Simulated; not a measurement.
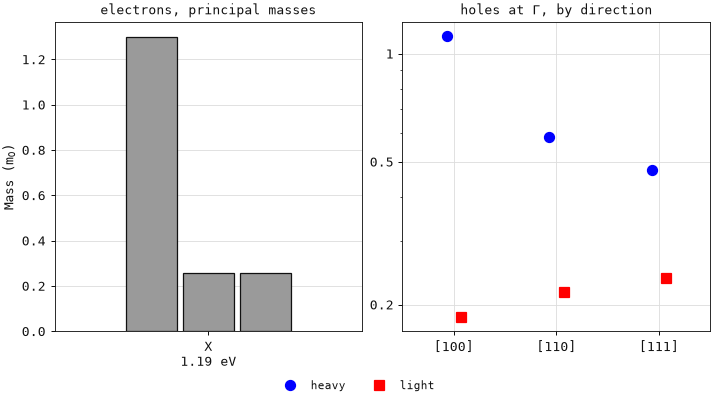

Effective masses at the band extrema of rocksalt BaTe, space group Fm-3m, 2 atoms in the primitive cell, in a cell relaxed beforehand (cubic a = 6.943 Å), in units of the free-electron mass, from finite differences of the levels. Left, the three principal masses of each conduction valley, with its energy above the valence top; right, the masses of the bands that meet at the valence top. Each mass comes from the mean inverse mass of a pair of spin states, which spin-orbit coupling splits away from the extremum where the crystal has no centre of inversion.

Computed with an electronic-structure code: PBEsol, all-electron LAPW, spin-orbit coupling, no magnetisation, 6×6×6 k mesh.

Question: What are the masses of the lowest valley?

Answer: It lies at X, 1.19 eV above the valence top, with one mass of 1.3 and two of 0.256. Its 3 equivalent valleys give a density-of-states mass N^(2/3) (m1 m2 m3)^(1/3) = 0.915, and averaged over them a conductivity mass 3/(1/m1 + 1/m2 + 1/m3) = 0.349.

Question: How do the hole masses depend on direction?

Answer: Along [100] 1.12 and 0.185; along [110] 0.586 and 0.217; along [111] 0.474 and 0.238. In the Luttinger form that is γ1 = 3.16, γ2 = 1.13 and γ3 = 0.52.

Not shown: a further valence band at Γ, 0.870 eV under the top.

LDA, GGA and most meta-GGA functionals understate gaps. An understated gap makes light masses too light.

Cost: the run behind this (2 atoms in its input) took 59 s on one thread of Arm Neoverse V2, with a peak memory of 0.44 GiB. The command was `dft run input.yaml --threads 1 --pin off --max-ram 3072MiB --backend cpu --events-out ev --progress --plain --runs-dir out`. The host was shared, and the program was a development build.
